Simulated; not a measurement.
# V_F in MgF₂: formation energy and charge states

An F vacancy (V_F) in MgF₂ (P4₂/mnm), in a supercell of 72 atoms. The energies are PBEsol results of an electronic-structure code. Zero on the horizontal axis is the valence edge.

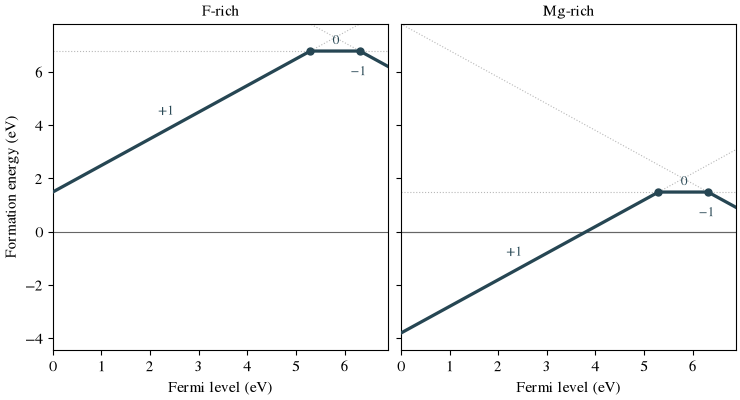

As the Fermi level rises through the gap, the lowest state goes +1 → 0 → −1. The transition levels are ε(+1/0) = 5.30 eV and ε(0/−1) = 6.32 eV, counted from the valence edge. Going from F-rich to Mg-rich conditions lowers all formation energies by 5.30 eV and leaves the transition levels where they are. Dotted lines continue the other charge states. Under Mg-rich conditions the energy falls below zero for some positions of the Fermi level, where the crystal would take up the defect by itself. Each limit is set by that element alone; where another compound of these elements is stable, the true range is narrower. Charge states from +1 to −1 were run. Charged states carry corrections for the periodic images and the potential's zero, of up to 0.45 eV. PBEsol gives a gap of 6.89 eV, probably less than the measured one, and it can misplace deep levels by an eV or more.

Unless a measurement is named, the values are calculated.

Measured cost of this study's runs, whether or not they are used above, all on 4 threads of Arm Neoverse V1, shared host:

| run | level | formula | atoms | charge | k-mesh | cutoff | runs | wall time |
| --- | --- | --- | --- | --- | --- | --- | --- | --- |
| relaxation of atoms | PBEsol | Mg24F47 | 71 | -1 | 1×1×1 | 420 eV | 1 | 99 s |
| relaxation of atoms | PBEsol, spin-polarised | Mg24F47 | 71 | 0 | 1×1×1 | 420 eV | 1 | 2.1 min |
| relaxation of atoms | PBEsol | Mg24F47 | 71 | +1 | 1×1×1 | 420 eV | 1 | 88 s |
| relaxation of atoms | PBEsol | MgF2 | 18 | 0 | 2×2×1 | 420 eV | 1 | 2.6 s |
| SCF and bands | PBEsol | MgF2 | 6 | 0 | 6×6×9 | 420 eV | 2 | 3.6 to 3.7 s each |
| SCF, from a saved state | PBEsol | Mg24F47 | 71 | -1 | 2×2×2 | 420 eV | 1 | 1.9 min |
| SCF, from a saved state | PBEsol, spin-polarised | Mg24F47 | 71 | 0 | 2×2×2 | 420 eV | 2 | 4 to 4.1 min each |
| SCF and fields at the nuclei, from a saved state | PBEsol, spin-polarised | Mg24F47 | 71 | 0 | 2×2×2 | 420 eV | 1 | 3.7 min |
| SCF, from a saved state | PBEsol | Mg24F47 | 71 | +1 | 2×2×2 | 420 eV | 1 | 91 s |
| SCF | PBEsol | MgF2 | 18 | 0 | 4×4×2 | 420 eV | 1 | 1.9 s |
| place-levels (post-processing) | PBEsol | Mg24F47 | 71 | 0 | – | – | 1 | 0.39 s |

Each time is that of one step. Some steps read the files of earlier runs, which need not all be listed here.
